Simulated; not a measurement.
# V_N in GaN (F-43m), charge +3, part 2 of 2

One charge state (+3) of a vacancy in GaN (F-43m), run in a cell of 36 host atoms with 1 N taken out.

Plane-wave PAW DFT, r2SCAN; relaxation and single points of a defect supercell at fixed charge in a uniform background.

So far: The structure; Geometry, r2SCAN.

### 2. Geometry, r2SCAN (continued)

Level of this step: plane-wave PAW DFT, r2SCAN; relaxation of all atoms of a defect supercell at fixed charge in a uniform background; PAW set soft_1.

Step by step:

```
step  energy less that of the first step (eV)  largest force component (eV/Å)
   1                                   0.0000                          1.4030
   2                                  -0.5501                          0.8424
   3                                  -0.8016                          0.1326
   4                                  -0.8036                          0.2047
   5                                  -0.8533                          0.6776
   6                                  -0.8268                          0.9983
   7                                  -1.1076                          0.3522
   8                                  -1.1425                          0.1701
   9                                  -1.1492                          0.0523
  10                                  -1.1503                          0.0140
```

Relaxation step 6 was tried and not accepted.

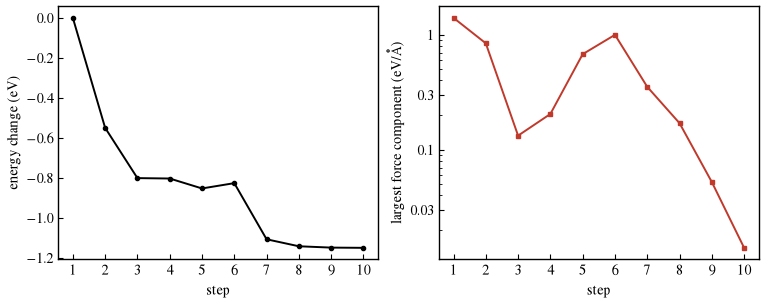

Energy and largest force along the relaxation.

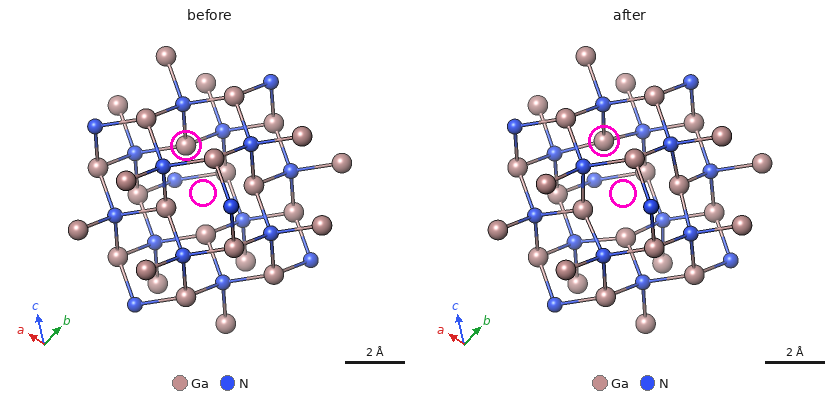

Before and after: the atoms that start within 5 Å of the centre. Ga28, which moves most, is ringed if it is among them. A ring with no atom in it marks the empty centre.

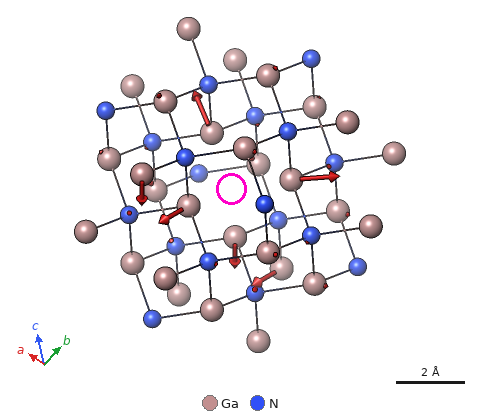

Displacements in the relaxation from the typed sites near the centre, exaggerated, the mean shift taken out; the longest in the cell stands for 0.20 Å. A ring marks the centre wherever it is empty.

The atoms that moved most (Å, from the sites as typed, ahead of the random displacement, the mean shift of all atoms taken out):

```
atom      dx      dy      dz  length
Ga28   0.103   0.114  -0.123   0.197
Ga32   0.102  -0.122   0.114   0.196
 Ga9  -0.111   0.080   0.080   0.159
Ga27  -0.091  -0.076  -0.076   0.140
Ga30   0.007  -0.018   0.010   0.022
Ga23   0.007   0.010  -0.018   0.022
 N26   0.005   0.008   0.018   0.020
 N22   0.005   0.018   0.008   0.020
```

The relaxed structure:

```xyz
35
Lattice="0.0000 4.4982 4.4982 6.7473 0.0000 6.7473 6.7473 6.7473 0.0000" Properties=species:S:1:pos:R:3 pbc="T T T"
Ga    0.0211    0.0020    0.0090
N     1.1288    1.1274    1.1343
Ga    2.2517    2.2397    0.0118
N     3.3817    3.3722    1.1181
Ga    4.5056    4.5142   -0.0009
N     5.6188    5.6285    1.1290
Ga    2.2516    0.0050    2.2466
N     3.3814    1.1112    3.3794
Ga    4.3914    2.3300    2.3370
N     5.6304    3.3687    3.3757
Ga    6.7552    4.5102    2.2413
N     7.8648    5.6111    3.3842
Ga    4.5056   -0.0079    4.5211
N     5.6188    1.1219    5.6355
Ga    6.7555    2.2343    4.5172
N     7.8650    3.3771    5.6182
Ga    9.0128    4.5007    4.5077
N    10.1189    5.6223    5.6294
Ga    0.0093    2.2506    2.2573
N     1.1366    3.3778    3.3846
Ga    2.2524    4.5044    2.2612
N     3.3838    5.6410    3.3895
Ga    4.5099    6.7584    2.2390
N     5.6150    7.8760    3.3818
Ga    2.2523    2.2546    4.5114
N     3.3838    3.3827    5.6479
Ga    4.4122    4.4234    4.4302
Ga    6.8546    6.8623    4.3832
N     7.8697    7.8682    5.6365
Ga    4.5099    2.2320    6.7652
N     5.6150    3.3749    7.8828
Ga    6.8544    4.3765    6.8690
N     7.8698    5.6295    7.8751
Ga    9.0194    6.7422    6.7491
N    10.1099    7.8733    7.8803
```

The largest force component ends at 0.0140 eV/Å, within the tolerance of 0.02 eV/Å. The energy fell by 1.15 eV, counted from the randomly displaced start.

Neighbours of the ideal centre at the end:

```
atom  distance (Å)
Ga27         2.080
 Ga9         2.107
Ga28         2.143
Ga32         2.150
 N22         3.162
 N26         3.167
 N12         3.168
 N16         3.173
  N4         3.174
 N29         3.177
 N24         3.178
 N10         3.179
  N8         3.179
 N33         3.182
 N31         3.188
```

### 3. Levels and charges at this geometry

The relaxed structure is kept and the sampling changed to a 2×2×2 shifted mesh. This run also reports how far each state near the gap is spread, and the spin density at the nuclei.

The sampling is now a 2×2×2 shifted mesh.

File qp3_M2.point/input.yaml:

```yaml
crystal:
  checkpoint: "../qp3_M2.relax.run"
  host: checkpoint
total_charge: 3
basis:
  ecutwfc: 500
  xc_grid: 2
hamiltonian:
  xc: r2scan
  pseudopotentials: { kind: paw, paw: { folder: soft_1 } }
kpoints:
  mp_grid: { grid: [2, 2, 2], shift: [0.5, 0.5, 0.5] }
magnetization:
  spin_polarized: true
  initial_magnetization: 2
  spin_locking: { lock_magnetization: hard }
scf:
  occupations: { method: fermi_dirac, width: 0.01 }
  max_iter: 100
output:
  forces: true
  eigenvalues: true
  charged_corrections:
    epsilon: 6.0
    static_epsilon: 10.56
    defect_position: [0.625, 0.416667, 0.416667]
  eigenstates: { localisation: true }
  populations: true
  efg: {}
checkpoint:
  read: "../qp3_M2.relax.run"
  write: "../qp3_M2.point.run"
  compress: false
  write_wavefunctions: false
  write_every: 100000
```

Started as:

```
> dft run input.yaml --threads 4 --pin off --max-ram 7536MiB --backend cpu --events-out ev --progress --plain --runs-dir out
```

Numbers of over 12 decimals in the logs are rounded to 6 here.

Output:

```text
[...]
crystal.checkpoint: the structure is that of <dir>, a `relax` run, at its step 10: its result, under r2scan at a charge of 3 e; 35 atoms read, 0 with a starting moment; crystal.structure_sha256 for this input is
[...]
Crystal: 35 atoms, lattice volume = 409.569 Å³
Basis set: ecut = 500 eV, 10411 PW (Γ), exchange–correlation on 96×144×144 points (8 copies of the dense FFT grid, shifted against one another)
Bands: 194, of which v1, the nominal top of the filled ones, is band 158 counted from 1 (157 counted from 0)
Symmetry: 1 space group operations
[...]
k-points: 4 of 8 (time reversal used)
[...]
Stability of the state it starts from, as read at its close in the collinear treatment: not read, because the mixer in use, unlike msr1, does not test its closes by its own steps (another_mixer); its run was given moments
Starting moments: Σ|m| = 2 μB on 35 of 35 sites; this step starts from the density that it was given
[...]
SCF iter  12: F=-74816.284500 eV  HF=-74816.284500 eV  |F-HF|=5.62e-9  |Δ(HF+E_count)|=   2.69e-8  Δρ=1.57e-6 (↑1.51e-6 ↓1.57e-6)  dr2=2.15e-8  dr2_τ=1.69e-10  dr2_m=1.34e-10  M=2.000 μB ∫|m|=2.221 μB  ethr=1.59e-11  ⟨swp⟩=3.0  Hψ=4068  notcnv=0
SCF 1 converged in 12 iterations: F = -74816.284500 eV  dr2 = 2.15e-8
[...]
this state was not tested for a lower state beside it, because the mixer in use, unlike msr1, does not test its closes by its own steps (another_mixer; see scf.mixing.algorithm and scf.lower_state_search)
SCF converged after 12 iterations
Magnetization: 2.0000 μB (159.0000 up, 157.0000 down)
Absolute magnetization: 2.2251 μB (∫|ρ↑−ρ↓|, with the PAW one-centre terms)
[...]
Per-site moments (μB) at R_I (Å): [(0.00343157, 0.799851), (0.068155, 0.799612), (0.0025795, 0.797771), [... 32 left out ...]
Free energy (F): -74816.284500 eV
[...]
Internal energy: -74816.284499 eV  (E = F + TS)
E sigma→0 (E₀):  -74816.284500 eV
Entropy (-TS):   -0.000001 eV (-0.000 meV/atom)
Fermi energy:    9.083149 (↑ 10.858543, ↓ 8.766003) eV
[...]
--- Forces (eV/Å), atoms counted from 1 ---
  atom   1  Ga    -0.26242472     0.04551610     0.04507558
  atom   2  N     -0.07048368     0.00829127     0.00758192
  [... 1 atom left out ...]
  atom   4  N     -0.05768271     0.05311686    -0.03825924
  [... 4 atoms left out ...]
  atom   9  Ga     0.11826720     0.02827052     0.03079814
  [... 2 atoms left out ...]
  atom  12  N      0.06874342     0.01912025    -0.08648919
  [... 3 atoms left out ...]
  atom  16  N      0.06687686    -0.08423131     0.01820619
  [... 5 atoms left out ...]
  atom  22  N      0.03782385    -0.04393032    -0.15011274
  [... 3 atoms left out ...]
  atom  26  N      0.03841031    -0.15071111    -0.04373028
  atom  27  Ga     0.05359578    -0.02902238    -0.02760730
  atom  28  Ga     0.14938725    -0.04648843     0.12339133
  atom  29  N      0.03032166    -0.03719516    -0.01433884
  [... 2 atoms left out ...]
  atom  32  Ga     0.15062372     0.12264723    -0.04608943
  [... 3 atoms left out ...]
  max |Σ_I F_I| component: 4.08e-3 eV/Å
--- PAW observables at the nuclei: V_zz in 10²¹ V/m², potentials from the cell's mean, atoms counted from 1 ---
  [... 6 lines on atoms farther from the defect left out ...]
  atom   4  N  V_zz =    +1.147897   η = 0.6928   by run symmetry: allowed
            electrostatic potential = -517.321585 V   contact ρ = 1412.765129 e/Å³   contact ρ_s (e/Å³): all electrons +0.097483, valence +0.188874
  [... 8 lines on atoms farther from the defect left out ...]
  atom   9  Ga V_zz =   +19.613864   η = 0.1408   by run symmetry: allowed
[...]
atom  12  N  V_zz =    +1.285134   η = 0.3803   by run symmetry: allowed
[...]
atom  16  N  V_zz =    +1.285801   η = 0.3786   by run symmetry: allowed
[...]
atom  22  N  V_zz =    +1.055004   η = 0.0240   by run symmetry: allowed
[...]
atom  26  N  V_zz =    +1.054618   η = 0.0241   by run symmetry: allowed
[...]
atom  27  Ga V_zz =   +18.587518   η = 0.1105   by run symmetry: allowed
[...]
atom  28  Ga V_zz =   +21.448602   η = 0.0341   by run symmetry: allowed
[...]
atom  29  N  V_zz =    +0.993959   η = 0.1814   by run symmetry: allowed
[...]
atom  32  Ga V_zz =   +21.434986   η = 0.0343   by run symmetry: allowed
[...]
--- Charged-cell corrections in eV (Makov–Payne, q = +3.000 e, ε = 6.000 of the electrons, 10.560 with the ions) ---
[...]
E_corr1          = +4.078167  (monopole, q²α_M/2εL)
  F Makov-Payne    = n/a  (the rows are of the electrons' constant alone; dft place-levels tells what screens the charge)
[...]
--- Band table (eV; the first three rows and the last of 8) ---
[...]
[... further k-points left out ...]
--- Löwdin populations: 35 sites ---
  site symbol       q [e]    m [muB]
     0     Ga     12.1038    -0.0152
     1      N      5.7394     0.0908
  [... 1 atom left out ...]
     3      N      5.7368     0.0814
  [... 4 atoms left out ...]
     8     Ga     12.1777     0.1630
  [... 2 atoms left out ...]
    11      N      5.7380     0.0763
  [... 3 atoms left out ...]
    15      N      5.7380     0.0763
  [... 5 atoms left out ...]
    21      N      5.7323     0.0922
  [... 3 atoms left out ...]
    25      N      5.7323     0.0923
    26     Ga     12.1853     0.1788
    27     Ga     12.1511     0.1176
    28      N      5.7339     0.0863
  [... 2 atoms left out ...]
    31     Ga     12.1512     0.1178
  [... 3 atoms left out ...]
  spilling = 0.001541 (of n_electrons = 316.000000)
```

Elapsed: 1.7 min, on 4 threads of Arm Neoverse V1, shared host; peak memory 2.5 GiB.

Under r2SCAN at a 2×2×2 shifted mesh the largest force component on this structure is 0.26 eV/Å, so it isn't at rest in these settings.

From eigenstates.tsv, first k-point; energies on the run's zero. The participation number counts the atoms that a state is spread over, of 35; bands count from 0.

```
spin  band  energy (eV)  occupation  participation  largest share on  share
down   150        7.963        1.00           18.2               N10   0.13
down   151        8.027        1.00           18.6                N2   0.10
down   152        8.193        1.00           21.0               N12   0.08
down   153        8.376        1.00           19.7                N6   0.09
down   154        8.386        1.00           18.2                N2   0.10
down   155        8.545        1.00           19.9                N2   0.09
down   156        8.898        0.00           19.9                N6   0.08
down   157        9.079        0.00           18.1                N6   0.11
down   158        9.896        0.00           11.4              Ga27   0.16
down   159       12.640        0.00           30.1               Ga9   0.06
down   160       13.040        0.00           13.5               Ga9   0.19
  up   153        8.195        1.00           20.2               N14   0.09
  up   154        8.198        1.00           18.0               N18   0.10
  up   155        8.395        1.00           19.6                N2   0.09
  up   156        8.673        1.00           20.3                N6   0.08
  up   157        8.908        1.00           18.4                N6   0.10
  up   158        9.003        1.00           13.3              Ga27   0.14
  up   159       12.384        0.00           20.1               Ga9   0.12
  up   160       12.757        0.00           16.4               Ga9   0.15
  up   161       13.046        0.00           12.7              Ga27   0.20
  up   162       13.116        0.00            8.5              Ga28   0.22
  up   163       14.297        0.00           25.3              Ga27   0.08
```

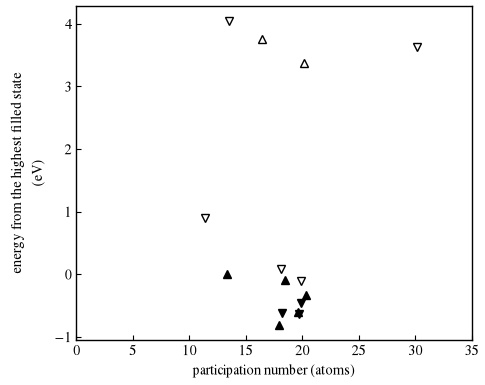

States next to the filling edge at the first k-point: energy against spread. Filled marks are occupied, open marks empty; triangles up and down are the spins.

Under r2SCAN at the first k-point of a 2×2×2 shifted mesh, the highest filled state is spin up, spread over 13 of 35 atoms, and the lowest empty one, 0.11 eV below it, is spin down, spread over 20 of 35 atoms.

Valence electrons by atom (Löwdin), nearest atoms first, with the excess over far atoms of the same element, which can also hold differences between inequivalent host sites (the log counts sites from 0):

```
atom  distance from the centre (Å)  electrons  excess
Ga27                          2.08     12.185   0.089
 Ga9                          2.11     12.178   0.081
Ga28                          2.14     12.151   0.055
Ga32                          2.15     12.151   0.055
 N22                          3.16      5.732  -0.004
 N26                          3.17      5.732  -0.004
 N12                          3.17      5.738   0.002
 N16                          3.17      5.738   0.002
```

The largest moments in the atoms' spheres: N14 0.09, N6 0.09, N35 0.07, N26 0.07, N22 0.07, N18 0.07 μB.

Contact couplings A = (2/3) μ0 ge μB gN μN ρs / (2S h), for each element's most abundant magnetic isotope:

```
atom  isotope  distance from the centre (Å)  contact spin density (e/Å³)  A (MHz)
Ga27     69Ga                          2.08                         1.11     88.5
 Ga9     69Ga                          2.11                        0.754     60.1
 Ga1     69Ga                          5.82                       -0.690    -55.0
Ga30     69Ga                          3.75                       -0.575    -45.8
Ga23     69Ga                          3.74                       -0.575    -45.8
Ga34     69Ga                          3.75                       -0.544    -43.3
Ga13     69Ga                          3.75                       -0.538    -42.9
 Ga5     69Ga                          3.74                       -0.538    -42.9
Ga17     69Ga                          3.74                       -0.532    -42.4
Ga15     69Ga                          3.74                       -0.442    -35.3
```

From the caveats of place-levels on the r2SCAN run of this state at a 2×2×2 shifted mesh, each cut to its opening words:

- charge +3 (2 μB): it parts from the run at its places by a charge that spreads by about 1.9 Å along one vector (1.3 Å or more is wide), by its potential at epsilon 6, taken for [...]
- charge +3 (2 μB): a band-filling correction moves a carrier to the host's band edge, which changes its energy by -1.129 eV
- charge +3 (2 μB): its alignment with the host at atomic sites is doubtful: the mean over the far sites moves by +0.1441 eV from their farther parts to their nearer, more than [...]
- charge +3 (2 μB): the host's ions (past the first shell or, of a walk that freed a part, those that it held) aren't shown at rest: they stand up to 0.022 Å off their sites, 0.23 [...]
- charge +3 (2 μB): its moments are held at its close (magnetization.spin_locking), by a field of 0.259 eV a Bohr magneton, and its energy and levels are of the state that this [...]
- charge +3 (2 μB): flagged: stability check not made

### 4. Results

| Quantity | Value |
| --- | --- |
| charge | +3 |
| total moment | 2.00 μB, locked in the input |
| energy gained in the first finished relaxation of this state as set up | 1.15 eV, from the randomly displaced start |
| largest displacement from the ideal sites | 0.20 Å |
| atoms nearest to the centre | Ga 2.08, Ga 2.11, Ga 2.14, Ga 2.15, N 3.16, N 3.17, N 3.17, N 3.17, N 3.17, N 3.18, N 3.18, N 3.18, N 3.18, N 3.18 Å |
| highest filled state at the first k-point | spin up, spread over 13 of 35 atoms |
| lowest empty state at the first k-point | 0.11 eV below it, spin down, spread over 20 of 35 atoms |
| largest moment in an atom's sphere | 0.09 μB on N14; 1 other comes within a tenth of that |

In words: At charge +3 the cell relaxes by 1.15 eV from its start (a figure that depends in part on that start) in its first finished relaxation; after the last one (r2SCAN) atoms stand up to 0.20 Å from the ideal sites; at the first k-point the highest filled state is spread over 13 of 35 atoms and the lowest empty one lies 0.11 eV below it. place-levels (r2SCAN) holds charge +3 at 2 μB (lowest) and 0 μB (0.54 eV over the lowest), and puts (+3/+2) at -0.14 eV (with band filling) above the valence top, with a gap of 2.16 eV. The energy fell by 1.150 eV from the randomly displaced start; against the sites as typed, Ga28 ends farthest off, by 0.20 Å, once the mean shift is taken out. Against a neutral run at the same places, place-levels reads the difference in charge as wide (1.93 Å where it is widest against the cell, wide from 1.35 Å); the carrier so read can be that of either run. Under r2SCAN at a 2×2×2 shifted mesh, the place-levels run that reads this state adds a band-filling term of -1.13 eV, which it does where it finds carriers beyond a band edge of the host. Under r2SCAN the spin or a carrier reads as spread out; as far as it is, those hyperfine couplings shrink as the cell grows and aren't those of a centre alone. What this leaves open: the images are only 6.4 Å apart; r2SCAN makes the gap too small and tends to spread out bound carriers; force components of up to 0.26 eV/Å remain in a run at the final settings.

[Logs are printed without paths, hosts, clocks, repeated set-up lines and the standing remarks that a program may print on its own settings, such as how far it seeks lower states.]

[Hosts, paths, dates, database ids (printed as entryN), source tags and the programs' standing remarks are cut or masked in the printed files.]

[A defect's name tells the site on which it was built; relaxed atoms can leave that site.]

[For some hosts the program warned that the k-mesh of the response run may be too coarse for force constants and the static dielectric constant; such warnings are not shown here.]
